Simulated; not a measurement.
# Zr6HC6: the cost of one run

Program: an electronic-structure code. Level of theory: DFT PBE, scalar-relativistic, plane waves, PAW. These are calculated values, not measurements.

17 further runs of the same task are left out: 17 set aside as unsound or not needed.

**1. Starting point**

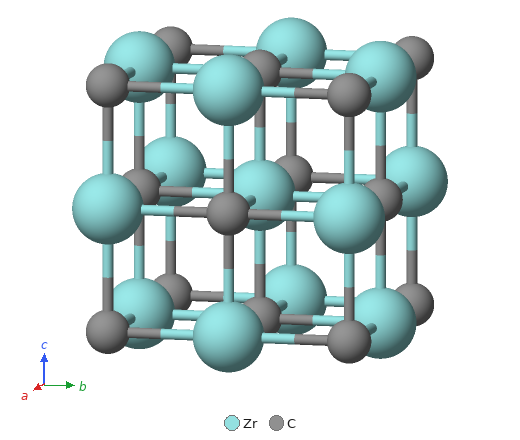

Start, viewed slightly off an axis; zirconium light teal, carbon grey. Atoms on the faces are drawn again on the opposite ones. The cell drawn here is the conventional one.

As a file:

```
CELL_PARAMETERS angstrom
0.00000 2.35021 2.35021
2.35021 0.00000 2.35021
2.35021 2.35021 0.00000
ATOMIC_POSITIONS crystal
Zr 0.50000 0.50000 0.50000
C 0.00000 0.00000 0.00000
```

The structure comes from the Crystallography Open Database.

**6. The grid**

Atoms count from 1 in the order of the input.

H2 lies flat over one site of a rigid substrate while its bond length and height are varied.

- distance H25-H26: 8 values from 0.650 to 2.650 Å
- height of the H2 axis above the plane of C21: 9 values from 0.45 to 3.60 Å

Nothing else is relaxed. Points are written as (first, second).

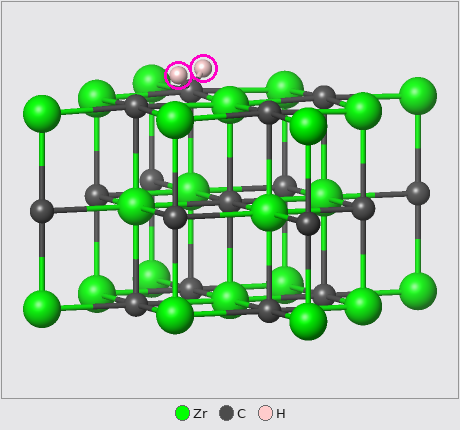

The geometry at (1.495 Å, 0.45 Å). Rings mark the moved atoms.

(The set-up runs are not shown.)

**7. Point (1.495 Å, 0.45 Å)**

input.yaml

```yaml
crystal:
  lattice:
    - [6.6589726739, 0.0, 0.0]
    - [0.0, 6.6589726739, 0.0]
    - [0.0, 0.0, 22.6141117843]
  atoms:
    - { symbol: Zr, position: [0.0, 0.0, 0.1768807034] }
    - { symbol: Zr, position: [0.0, 0.5, 0.1768807034] }
    - { symbol: Zr, position: [0.5, 0.0, 0.1768807034] }
    - { symbol: Zr, position: [0.5, 0.5, 0.1768807034] }
    - { symbol: C, position: [0.25, 0.25, 0.1768807034] }
    - { symbol: C, position: [0.25, 0.75, 0.1768807034] }
    - { symbol: C, position: [0.75, 0.25, 0.1768807034] }
    - { symbol: C, position: [0.75, 0.75, 0.1768807034] }
    - { symbol: Zr, position: [0.25, 0.25, 0.2778976195] }
    - { symbol: Zr, position: [0.25, 0.75, 0.2778976195] }
    - { symbol: Zr, position: [0.75, 0.25, 0.2778976195] }
    - { symbol: Zr, position: [0.75, 0.75, 0.2778976195] }
    - { symbol: C, position: [0.0, 0.0, 0.27762936] }
    - { symbol: C, position: [0.0, 0.5, 0.27762936] }
    - { symbol: C, position: [0.5, 0.0, 0.27762936] }
    - { symbol: C, position: [0.5, 0.5, 0.27762936] }
    - { symbol: Zr, position: [0.0, 0.0, 0.3778109468] }
    - { symbol: Zr, position: [0.0, 0.5, 0.3778109468] }
    - { symbol: Zr, position: [0.5, 0.0, 0.3778109468] }
    - { symbol: Zr, position: [0.5, 0.5, 0.3778109468] }
    - { symbol: C, position: [0.25, 0.25, 0.380917538] }
    - { symbol: C, position: [0.25, 0.75, 0.380917538] }
    - { symbol: C, position: [0.75, 0.25, 0.380917538] }
    - { symbol: C, position: [0.75, 0.75, 0.380917538] }
    - { symbol: H, position: [0.1377454471, 0.25, 0.4008166171] }
    - { symbol: H, position: [0.3622545529, 0.25, 0.4008166171] }
basis:
  ecutwfc: 420
kpoints:
  mp_grid: { grid: [4, 4, 1] }
hamiltonian:
  xc: pbe
scf:
  occupations: { method: gaussian, width: 0.1 }
output:
  forces: true
  eigenvalues: true
efield:
  axis: 3
  dipole_correction: true
  ramp_width: 0.04
```

The run is started by

```console
dft run input.yaml --threads 4 --pin off --max-ram 12288MiB --backend cpu --events-out ev --progress --plain --runs-dir out
```

**Question.** How long does this run take on 4 threads of Intel Xeon at 2.50GHz (Skylake/Cascade Lake), shared host, and how much memory does it need?

About 69 s, with a peak of 2.6 GiB.
